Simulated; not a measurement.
# Collinear magnetic orders of hypothetical CoNi3N

Aim: find out whether hypothetical CoNi3N carries moments, and which collinear order costs least.

Method: PBE; plane-wave spin-polarised DFT, collinear, default PAW files, relaxation of atoms and cell.

### Step 1. Set-up

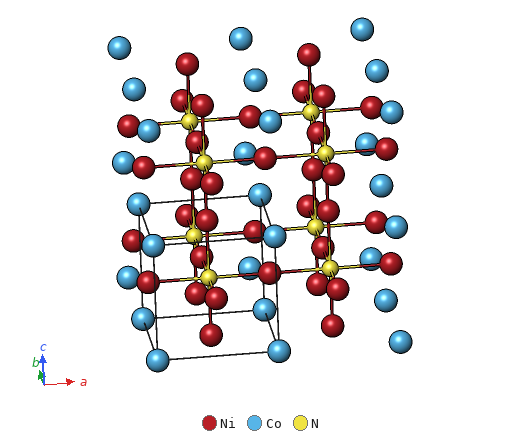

Start, viewed slightly off an axis; nickel red, cobalt blue, nitrogen yellow. 2×2×2 cells are drawn. Some periodic images of atoms are drawn too.

### Step 2. Coarse relaxation

Lattice and positions are set free, within the symmetry that the program keeps.

input.yaml

```yaml
crystal:
  lattice:
    - [3.642675, 0.0, 0.0]
    - [0.0, 3.642675, 0.0]
    - [0.0, 0.0, 3.642675]
  atoms:
    - { symbol: Ni, position: [0.0, 0.5, 0.5], spin: 1.0 }
    - { symbol: Ni, position: [0.5, 0.5, 0.0], spin: 1.0 }
    - { symbol: Ni, position: [0.5, 0.0, 0.5], spin: 1.0 }
    - { symbol: Co, position: [0.0, 0.0, 0.0], spin: 2.0 }
    - { symbol: "N", position: [0.5, 0.5, 0.5] }
magnetization:
  spin_polarized: true
kpoints:
  mp_grid: { grid: [8, 8, 8] }
hamiltonian:
  xc: pbe
scf:
  occupations: { method: fermi_dirac, width: 0.05 }
  lower_state_search: "off"
relax:
  adjacent_minimum: "off"
  f_tol: 0.05
  max_steps: 40
  cell: { stress_tol: 0.5 }
```

Launch:

```bash
dft run input.yaml --threads 2 --pin off --max-ram 5120MiB --backend cpu --events-out ev --progress --plain --runs-dir out
```

Numbers of over 12 decimals in the logs are rounded to 6 here.

The log of the run:

```text
Engine: dft, aarch64-unknown-linux-gnu
Pseudopotentials: kind: paw
Pseudopotential: Ni, paw, valence charge 18, recommended cutoff 420 eV (normal), Ni.paw
Pseudopotential: Co, paw, valence charge 17, recommended cutoff 420 eV (normal), Co.paw
Pseudopotential: N, paw, valence charge 5, recommended cutoff 420 eV (normal), N.paw
Functional definition: PBE
  parameter kappa = 0.804
  parameter beta = 0.066725
  exchange = pbe_x(kappa = kappa, mu = beta*pi^2/3)
  correlation = pbe_c(beta = beta)
Crystal: 5 atoms, lattice volume = 48.335 Å³
Basis set: ecut = 420 eV, 949 PW (Γ), exchange–correlation on 50×50×50 points (8 copies of the dense FFT grid, shifted against one another)
Bands: 49, of which v1, the nominal top of the filled ones, is band 38 counted from 1 (37 counted from 0)
Symmetry: 48 space group operations
Space group: Pm-3m (ITA 221), of the structure as read, at distance tolerance 3.6e-5 Å
Magnetic group: BNS 221.92 (UNI 1594), of the structure as read, at distance tolerance 3.6e-5 Å
k-points: 35 of 512
Non-local potential: Ni, projectors of the file, l = 0: 3, l = 1: 2, l = 2: 3, l = 3: 1
Non-local potential: Co, projectors of the file, l = 0: 3, l = 1: 2, l = 2: 3, l = 3: 1
Non-local potential: N, projectors of the file, l = 0: 2, l = 1: 2, l = 2: 1
PAW form: soft (Blöchl's): semilocal exchange-correlation on the pseudo side does not see the compensation charge
PAW one-centre angular grid: Ni, 590 points (default); XC on 64 Gauss nodes
PAW one-centre angular grid: Co, 590 points (default); XC on 64 Gauss nodes
PAW one-centre angular grid: N, 110 points (default); XC on 64 Gauss nodes
Initial density: superposition of atomic densities (chi_scale 0.1, normalization cell, long waves kept (reshape's long-wave potential 0.01 eV rms))
Starting moments: Σ|m| = 5 μB on 4 of 5 sites
Initial wavefunctions: pseudopotential atomic-orbital guess
Functional: x = pbe(κ = 0.804, μ = 0.219515), c = pbe(β = 0.066725)
SCF iter   1: F=—  HF=-23029.311287 eV  |F-HF|=—  |Δ(HF+E_count)|=         —  Δρ=1.50e-1 (↑5.78e-2 ↓1.50e-1)  dr2=1.29e1  dr2_m=1.62e0  M=2.808 μB ∫|m|=2.867 μB  β_m=0.30  ethr=3.10e-3  ⟨swp⟩=5.6  Hψ=11040  notcnv=0  defer=5
preconditioner: auto → Kerker (q_TF=auto, 2.942 Å⁻¹)  [metal: Δε(μ)=0.018 eV  Ē_g=10.524 eV  σ=0.050 eV  W_gap=0.09  n_scr=18 (ndim 8)  ℏωp=35.4 eV  f_vac=0.000  D(μ)=7.09/eV (n_scr^D=92)]
spin=Collinear: Kerker preconditioning applied to the charge; magnetization (m = ρ↑ − ρ↓) channel mixes plain (no charge-response kernel on spin).
SCF iter   2: F=—  HF=-23029.320577 eV  |F-HF|=—  |Δ(HF+E_count)|=   9.29e-3  Δρ=2.47e-1 (↑4.16e-2 ↓2.47e-1)  dr2=2.98e1  dr2_m=5.14e0  M=3.610 μB ∫|m|=3.735 μB  β_m=0.30  ethr=3.10e-3  ⟨swp⟩=2.9  Hψ=7321  notcnv=0  defer=218
SCF iter   3: F=—  HF=-23028.414683 eV  |F-HF|=—  |Δ(HF+E_count)|=   9.06e-1  Δρ=8.63e-2 (↑3.86e-2 ↓8.63e-2)  dr2=4.78e0  dr2_m=7.08e-1  M=2.920 μB ∫|m|=3.042 μB  β_m=0.30  ethr=3.10e-3  ⟨swp⟩=2.9  Hψ=5908  notcnv=0  defer=212
SCF iter   4: F=—  HF=-23028.212546 eV  |F-HF|=—  |Δ(HF+E_count)|=   2.02e-1  Δρ=3.92e-2 (↑2.02e-2 ↓3.92e-2)  dr2=2.48e-1  dr2_m=2.83e-1  M=3.084 μB ∫|m|=3.220 μB  β_m=0.30  ethr=3.10e-3  ⟨swp⟩=2.0  Hψ=4160  notcnv=0  defer=214
SCF iter   5: F=—  HF=-23028.187515 eV  |F-HF|=—  |Δ(HF+E_count)|=   2.50e-2  Δρ=1.84e-2 (↑1.84e-2 ↓1.35e-2)  dr2=3.62e-2  dr2_m=1.00e-1  M=3.055 μB ∫|m|=3.203 μB  β_m=0.30  ethr=3.26e-4  ⟨swp⟩=2.5  Hψ=4952  notcnv=0  defer=214
SCF iter   6: F=—  HF=-23028.215306 eV  |F-HF|=—  |Δ(HF+E_count)|=   2.78e-2  Δρ=2.94e-2 (↑1.16e-2 ↓2.94e-2)  dr2=1.74e-1  dr2_m=1.71e-1  M=3.062 μB ∫|m|=3.224 μB  β_m=0.30  ethr=4.77e-5  ⟨swp⟩=2.6  Hψ=4828  notcnv=0  defer=214
[...]
SCF iter  21: F=—  HF=-23028.281642 eV  |F-HF|=—  |Δ(HF+E_count)|=   9.96e-6  Δρ=1.29e-4 (↑2.56e-5 ↓1.29e-4)  dr2=9.67e-6  dr2_m=1.27e-6  M=2.859 μB ∫|m|=3.031 μB  β_m=0.88  ethr=1.44e-8  ⟨swp⟩=2.0  Hψ=5101  notcnv=0  defer=212
SCF iter  22: F=-23028.281642 eV  HF=-23028.281642 eV  |F-HF|=6.80e-8  |Δ(HF+E_count)|=   2.62e-7  Δρ=1.30e-5 (↑4.83e-6 ↓1.30e-5)  dr2=9.22e-8  dr2_m=1.33e-8  M=2.860 μB ∫|m|=3.031 μB  ethr=1.32e-10  ⟨swp⟩=3.3  Hψ=12555  notcnv=0
SCF 1 converged in 22 iterations: F = -23028.281642 eV  dr2 = 9.22e-8
[...]
relax step   1: F+E_penalty+E_count = -23028.28164213 eV  Δ(F+E_penalty+E_count) = +0.000e0 eV  max|allowed force component| = 9.214e-29 eV/Å  Δτ_max = 0.0000 Å  P = +20.012 GPa  Ω = 48.335 Å³  (22 SCF iters, dr2 threshold 1.00e-7 eV, accepted)
[...]
relax step   2: F+E_penalty+E_count = -23028.44284613 eV  Δ(F+E_penalty+E_count) = -1.612e-1 eV  max|allowed force component| = 2.616e-29 eV/Å  Δτ_max = 0.0000 Å  P = +10.132 GPa  Ω = 50.104 Å³  energy of the carried Pulay correction = -3.476e-3 eV  (11 SCF iters, dr2 threshold 5.00e-7 eV, accepted)
[...]
relax step   4: F+E_penalty+E_count = -23028.50650210 eV  Δ(F+E_penalty+E_count) = -4.972e-4 eV  max|allowed force component| = 1.720e-29 eV/Å  Δτ_max = 0.0000 Å  P = +0.077 GPa  Ω = 52.314 Å³  energy of the carried Pulay correction = -7.650e-3 eV  (8 SCF iters, dr2 threshold 5.00e-7 eV, accepted)
[...]
relax step   5: F+E_penalty+E_count = -23028.51714286 eV  Δ(F+E_penalty+E_count) = -1.064e-2 eV  max|allowed force component| = 4.013e-29 eV/Å  Δτ_max = 0.0000 Å  P = +0.383 GPa  Ω = 52.314 Å³  stress off target by 3.83e-1 GPa  SCF on the basis re-selected at this cell (its energy is not comparable with the rows above)  (9 SCF iters)
basis re-selected at this cell: Δ(F+E_penalty+E_count) = -1.064e-2 eV, ΔP = +0.306 GPa vs the last step (what re-selecting the basis moved, of the pressure what is left beyond the Pulay correction that the steps carried, after the strain that the cell walked since its last selection, with what the two solves' SCF thresholds leave and, on support functions, any second-order correction that the steps lacked; it is no m [...]
SCF converged after 9 iterations
Magnetization: 2.9420 μB (39.4710 up, 36.5290 down)
Absolute magnetization: 3.1359 μB (∫|ρ↑−ρ↓|, with the PAW one-centre terms)
Spin contamination: 0.0648 ħ² per cell (⟨S²⟩ above its minimum at these occupations)
Per-site moments (μB) at R_I (Å): [(0.325936, 0.771378), (0.325936, 0.771378), (0.325936, 0.771378), (1.986380, 1.090893), (0.025971, 0.771378)]
Free energy (F): -23028.517143 eV
Harris-Foulkes:  -23028.517143 eV  (|F-HF|=2.29e-10)
Internal energy: -23028.463860 eV  (E = F + TS)
E sigma→0 (E₀):  -23028.490501 eV
Entropy (-TS):   -0.053283 eV (-10.657 meV/atom)
Fermi energy:    16.649033 eV
--- Per-component energies (eV) ---
  E_band       = -1189.045914
  E_kinetic    = 1426.989711
  E_local      = -14146.882079  (includes V_loc(G=0)·N_el)
  E_nonlocal   = 2420.108437
  E_hartree    = 5905.833328
  E_xc         = -470.459732
  E_vxc        = -605.657699  (∫ρ·V_xc dr)
  E_paw        = -6538.836739  (= ΣΔE_a)
  E_vpaw       = -2095.274972  (= ΣTr[D̂ρ^β])
  E_aug_tail   = 0.001142  (compensation charges beyond the density's cutoff)
  E_ewald      = -11625.217928
  E_smearing   = -0.053283  (= −TS)
  E_closure    = -0.000000  (closes the sum)
  Σ components = -23028.517143   (vs F -23028.517143, Δ=0.00e0)
--- Forces (eV/Å), atoms counted from 1 ---
  atom   1  Ni    -0.00000000     0.00000000    -0.00000000
  atom   2  Ni    -0.00000000     0.00000000    -0.00000000
  atom   3  Ni     0.00000000    -0.00000000     0.00000000
  atom   4  Co    -0.00000000     0.00000000    -0.00000000
  atom   5  N      0.00000000     0.00000000     0.00000000
  max |Σ_I F_I| component: 5.15e-29 eV/Å
--- Stress (GPa, compression-positive) ---
        0.383084       0.000000       0.000000
        0.000000       0.383084      -0.000000
        0.000000      -0.000000       0.383084
  P = ⅓ Tr σ = 0.3831 GPa (3.831 kbar)
--- Relaxed structure (4 steps of the walk, 4 accepted, 1 SCFs on fresh bases) ---
  F+E_penalty+E_count = -23028.51714286 eV   max|allowed force component| = 4.013e-29 eV/Å   (the final SCF, on the basis selected at the relaxed cell)
  cell:  # Å, volume = 52.3143 Å³
    - [3.740015, 0, 0]
    - [0, 3.740015, 0]
    - [0, 0, 3.740015]
  atoms:
    - { symbol: Ni, position: [0, 0.5, 0.5] }
    - { symbol: Ni, position: [0.5, 0.5, 0] }
    - { symbol: Ni, position: [0.5, 0, 0.5] }
    - { symbol: Co, position: [0, 0, 0] }
    - { symbol: N, position: [0.5, 0.5, 0.5] }
```

Elapsed: 25 s, on 2 threads of Arm Neoverse V2, shared host; peak memory 0.44 GiB; 48 s of CPU time.

Relaxation path:

```
step  energy less that of the first step (eV)  largest force component (eV/Å)  pressure (GPa)  volume (Å³)
   1                                   0.0000                          0.0000           20.01        48.33
   2                                  -0.1612                          0.0000           10.13        50.10
   3                                  -0.2244                          0.0000            1.14        52.06
   4                                  -0.2249                          0.0000            0.08        52.31
  5*                                  -0.2355                          0.0000            0.38        52.31
```

Relaxation steps marked * repeat the geometry before them on a plane-wave basis chosen anew for their cell, so energy and pressure can jump there.

The run keeps the 48 symmetry operations that it works with, so distortions that break them were not tested.

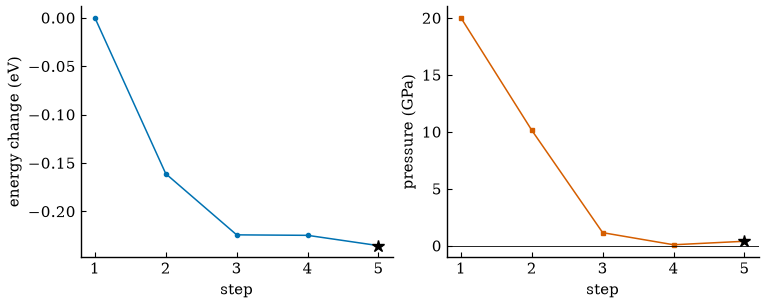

Energy and pressure along the relaxation. Stars mark steps on a basis chosen anew.

```
conventional cell, symmetrised  before  after  change
                         a (Å)   3.643  3.740  +2.7 %
                         b (Å)   3.643  3.740  +2.7 %
                         c (Å)   3.643  3.740  +2.7 %
              volume (Å³/atom)    9.67  10.46  +8.2 %
```

Final coordinates:

```xyz
5
Lattice="3.7400 0.0000 0.0000 0.0000 3.7400 0.0000 0.0000 0.0000 3.7400" Properties=species:S:1:pos:R:3 pbc="T T T"
Ni    0.0000    1.8700    1.8700
Ni    1.8700    1.8700    0.0000
Ni    1.8700    0.0000    1.8700
Co    0.0000    0.0000    0.0000
N     1.8700    1.8700    1.8700
```

The relaxation ends with a pressure of 0.38 GPa.

### Step 3. Relaxing the structure

This relaxation starts from the cell in which the run before ended, with a plane-wave basis chosen for that cell.

input.yaml, the sections that differ from step 2:

```yaml
crystal:
  lattice:
    - [3.74001546, 0.0, 0.0]
    - [0.0, 3.74001546, 0.0]
    - [0.0, 0.0, 3.74001546]
  atoms:
    - { symbol: Ni, position: [0.0, 0.5, 0.5], spin: 1.0 }
    - { symbol: Ni, position: [0.5, 0.5, 0.0], spin: 1.0 }
    - { symbol: Ni, position: [0.5, 0.0, 0.5], spin: 1.0 }
    - { symbol: Co, position: [0.0, 0.0, 0.0], spin: 2.0 }
    - { symbol: "N", position: [0.5, 0.5, 0.5] }
kpoints:
  mp_grid: { grid: [12, 12, 12] }
relax:
  adjacent_minimum: "off"
  f_tol: 0.01
  max_steps: 60
  cell: {}
# magnetization, hamiltonian, scf: as in step 2
```

The log of the run:

```text
[...]
Crystal: 5 atoms, lattice volume = 52.314 Å³
Basis set: ecut = 420 eV, 1021 PW (Γ), exchange–correlation on 50×50×50 points (8 copies of the dense FFT grid, shifted against one another)
Bands: 49, of which v1, the nominal top of the filled ones, is band 38 counted from 1 (37 counted from 0)
Symmetry: 48 space group operations
[...]
k-points: 84 of 1728
[...]
Starting moments: Σ|m| = 5 μB on 4 of 5 sites
[...]
SCF iter   1: F=—  HF=-23029.865101 eV  |F-HF|=—  |Δ(HF+E_count)|=         —  Δρ=1.53e-1 (↑5.92e-2 ↓1.53e-1)  dr2=1.52e1  dr2_m=1.64e0  M=2.777 μB ∫|m|=2.847 μB  β_m=0.30  ethr=3.10e-3  ⟨swp⟩=5.7  Hψ=26291  notcnv=0  defer=21
[...]
SCF iter  24: F=-23028.516490 eV  HF=-23028.516490 eV  |F-HF|=7.89e-10  |Δ(HF+E_count)|=   1.21e-7  Δρ=3.57e-6 (↑2.76e-6 ↓3.57e-6)  dr2=2.02e-9  dr2_m=4.12e-9  M=2.956 μB ∫|m|=3.149 μB  ethr=1.32e-10  ⟨swp⟩=4.0  Hψ=25802  notcnv=0
SCF 1 converged in 24 iterations: F = -23028.516490 eV  dr2 = 2.02e-9
[...]
relax step   1: F+E_penalty+E_count = -23028.51648969 eV  Δ(F+E_penalty+E_count) = +0.000e0 eV  max|allowed force component| = 5.055e-28 eV/Å  Δτ_max = 0.0000 Å  P = +0.400 GPa  Ω = 52.314 Å³  (24 SCF iters, dr2 threshold 1.00e-7 eV, accepted)
[...]
relax step   2: F+E_penalty+E_count = -23028.51649295 eV  Δ(F+E_penalty+E_count) = -3.257e-6 eV  max|allowed force component| = 3.103e-29 eV/Å  Δτ_max = 0.0000 Å  P = +0.204 GPa  Ω = 52.364 Å³  energy of the carried Pulay correction = -9.000e-5 eV  (5 SCF iters, dr2 threshold 4.00e-7 eV, accepted)
[...]
relax step   4: F+E_penalty+E_count = -23028.51660853 eV  Δ(F+E_penalty+E_count) = -1.760e-4 eV  max|allowed force component| = 2.696e-29 eV/Å  Δτ_max = 0.0000 Å  P = +0.005 GPa  Ω = 52.415 Å³  stress off target by 4.94e-3 GPa  SCF on the basis re-selected at this cell (its energy is not comparable with the rows above)  (9 SCF iters)
[...]
SCF converged after 9 iterations
Magnetization: 2.9588 μB (39.4794 up, 36.5206 down)
Absolute magnetization: 3.1533 μB (∫|ρ↑−ρ↓|, with the PAW one-centre terms)
[...]
Per-site moments (μB) at R_I (Å): [(0.329535, 0.771874), (0.329535, 0.771874), (0.329535, 0.771874), (1.992679, 1.091595), (0.025775, 0.771874)]
Free energy (F): -23028.516609 eV
[...]
Internal energy: -23028.462703 eV  (E = F + TS)
E sigma→0 (E₀):  -23028.489656 eV
Entropy (-TS):   -0.053906 eV (-10.781 meV/atom)
Fermi energy:    16.608859 eV
[...]
--- Stress (GPa, compression-positive) ---
        0.004936       0.000000       0.000000
        0.000000       0.004936       0.000000
        0.000000       0.000000       0.004936
  P = ⅓ Tr σ = 0.0049 GPa (0.049 kbar)
--- Relaxed structure (3 steps of the walk, 3 accepted, 1 SCFs on fresh bases) ---
[...]
cell:  # Å, volume = 52.4153 Å³
    - [3.742421, 0, 0]
    - [0, 3.742421, 0]
    - [0, 0, 3.742421]
  atoms:
    - { symbol: Ni, position: [0, 0.5, 0.5] }
    - { symbol: Ni, position: [0.5, 0.5, 0] }
    - { symbol: Ni, position: [0.5, 0, 0.5] }
    - { symbol: Co, position: [0, 0, 0] }
    - { symbol: N, position: [0.5, 0.5, 0.5] }
```

Elapsed: 46 s, on 2 threads; peak memory 0.59 GiB; 91 s of CPU time.

Little changed from the start: no atom moved by 0.005 Å and no cell edge by 0.1 %.

### Step 4. Run 1 (ferro ++++)

The first start has every moment pointing the same way.

input.yaml, the sections that differ from step 3:

```yaml
crystal:
  lattice:
    - [3.74242052, 0.0, 0.0]
    - [0.0, 3.74242052, 0.0]
    - [0.0, 0.0, 3.74242052]
  atoms:
    - { symbol: Ni, position: [0.0, 0.5, 0.5], spin: 1.0 }
    - { symbol: Ni, position: [0.5, 0.5, 0.0], spin: 1.0 }
    - { symbol: Ni, position: [0.5, 0.0, 0.5], spin: 1.0 }
    - { symbol: Co, position: [0.0, 0.0, 0.0], spin: 2.0 }
    - { symbol: "N", position: [0.5, 0.5, 0.5] }
checkpoint:
  write: ground.run
  compress: false
  write_wavefunctions: false
  write_every: 100000
# magnetization, kpoints, hamiltonian, scf: as in step 3
# relax: removed
```

The log of the run:

```text
[...]
Crystal: 5 atoms, lattice volume = 52.415 Å³
Basis set: ecut = 420 eV, 1021 PW (Γ)
Bands: 49, of which v1, the nominal top of the filled ones, is band 38 counted from 1 (37 counted from 0)
Symmetry: 48 space group operations
[...]
k-points: 84 of 1728
[...]
Starting moments: Σ|m| = 5 μB on 4 of 5 sites
[...]
SCF iter   1: F=—  HF=-23029.874160 eV  |F-HF|=—  |Δ(HF+E_count)|=         —  Δρ=1.53e-1 (↑5.93e-2 ↓1.53e-1)  dr2=1.53e1  dr2_m=1.64e0  M=2.776 μB ∫|m|=2.846 μB  β_m=0.30  ethr=3.10e-3  ⟨swp⟩=5.7  Hψ=26282  notcnv=0  defer=21
[...]
SCF iter  24: F=-23028.516489 eV  HF=-23028.516489 eV  |F-HF|=1.42e-9  |Δ(HF+E_count)|=   1.23e-7  Δρ=3.00e-6 (↑2.97e-6 ↓3.00e-6)  dr2=3.66e-9  dr2_m=2.96e-9  M=2.959 μB ∫|m|=3.152 μB  ethr=1.32e-10  ⟨swp⟩=2.7  Hψ=16068  notcnv=0
SCF 1 converged in 24 iterations: F = -23028.516489 eV  dr2 = 3.66e-9
[...]
SCF converged after 24 iterations
Magnetization: 2.9589 μB (39.4795 up, 36.5205 down)
Absolute magnetization: 3.1534 μB (∫|ρ↑−ρ↓|, with the PAW one-centre terms)
[...]
Per-site moments (μB) at R_I (Å): [(0.329567, 0.77187423225), (0.329567, 0.77187423225), (0.329567, 0.77187423225), (1.992658, 1.091595), (0.025798, 0.77187423225)]
Free energy (F): -23028.516489 eV
[...]
Internal energy: -23028.462584 eV  (E = F + TS)
E sigma→0 (E₀):  -23028.489536 eV
Entropy (-TS):   -0.053904 eV (-10.781 meV/atom)
Fermi energy:    16.608885 eV
[...]
```

Elapsed: 19 s, on 2 threads; peak memory 0.55 GiB.

In the SCF lines HF is the Harris–Foulkes energy and dr2 the Hartree energy of the density residual, in eV; the loop may stop once dr2 is under the threshold and the program's other checks hold. Hψ counts applications of the Hamiltonian.

Site moment by atom:

```
atom  site moment (μB)
 Ni1              0.33
 Ni2              0.33
 Ni3              0.33
 Co4              1.99
  N5              0.03
```

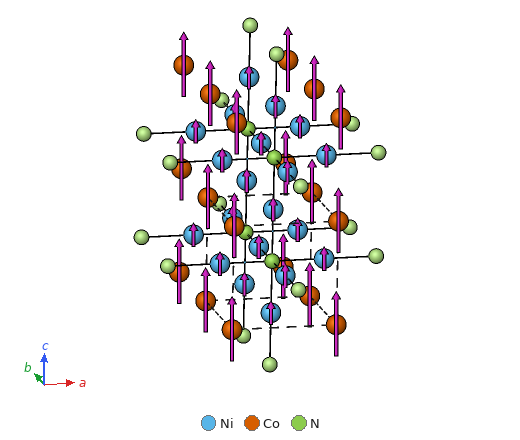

Site moment as arrows, the longest 1.99 μB. Up and down stand for the sign. Arrows give size and sign along the axis of quantisation, drawn up and down the page. Each arrow also spans its atom, so small moments look longer than they are. 1×2×2 cells are drawn. Some periodic images of atoms are drawn too.

The run ends ferromagnetic, with moments up to 1.99 μB.

(Continued in part 2 of 2.)

[Logs and program files are shortened in this print: banners, set-up blocks, solver, clock and traceback lines can be left out without a mark of their own.]

[Logs are printed without paths, hosts, clocks, repeated set-up lines and the standing remarks that a program may print on its own settings, such as how far it seeks lower states.]

[Hosts, paths, dates, database ids (printed as entryN), source tags and the programs' standing remarks are cut or masked in the printed files.]

[Where a cell is said to come from a database of computed structures, the database is the Materials Project.]
